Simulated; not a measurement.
# Structure of LaCu₅

LaCu₅ (space group P6/mmm, No. 191), with a = 5.144 Å and c = 4.068 Å. This is the relaxed structure, by r²SCAN.

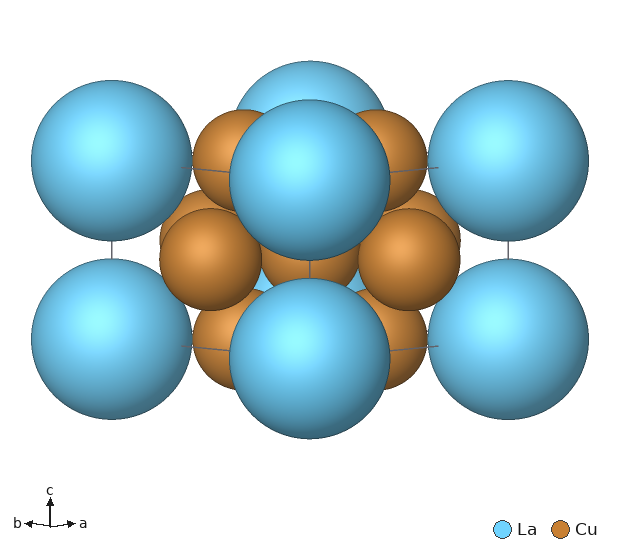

Balls are drawn so that nearest neighbours touch.

Around each La lie six Cu, 2.97 Å away. Of the 5 Cu atoms in the cell, 3 have eight Cu and four La neighbours, eight at 2.52–2.57 Å and four at 3.28 Å, at the corners of a distorted icosahedron. The other 2 have six Cu and three La neighbours, six at 2.52 Å and three at 2.97 Å.

The conventional cell holds 1 formula unit in 93.2 Å³, which makes a density of 8.14 g/cm³. The structure is taken as given: this run doesn't tell whether it is the form that the compound takes at room conditions.

Measured cost: 40 s on 8 threads of Arm Neoverse V1, shared host (cell relaxation, r2SCAN, LaCu5, 6 atoms, k-mesh 9×9×8, cutoff 500 eV).
